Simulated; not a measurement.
# Vibrational modes of ZrO₂

ZrO₂ in the cubic space group Fm3̄m. Drawn are two of the zone-centre modes. The arrows give direction and relative size of each atom's displacement. Modes computed with PBE by linear response (a plane-wave cutoff of 420 eV and 8 × 8 × 8 k-points), at the computed lattice constants.

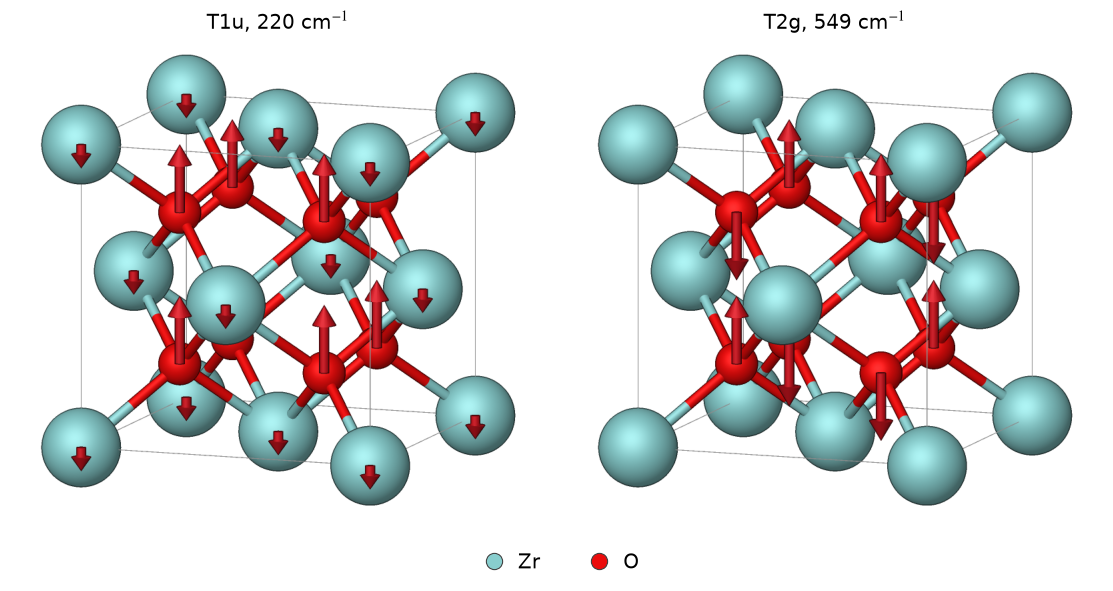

The T1u mode at 220 cm⁻¹ is threefold, so the motion can also point elsewhere; in it O has 74 % of the kinetic energy. It absorbs infrared light. The T2g mode at 549 cm⁻¹ is threefold, so the motion can also point elsewhere; in it only O atoms move. It absorbs no infrared light. The electric field that a polar vibration sets up near the zone centre splits off a longitudinal mode at a higher frequency, which isn't drawn here.

Pure ZrO₂ takes this form only at high temperature.

The run (DFPT phonons, PBE, ZrO2, 3 atoms, k-mesh 8×8×8, cutoff 420 eV) took 31 s on 2 threads of Arm Neoverse N1, shared host.
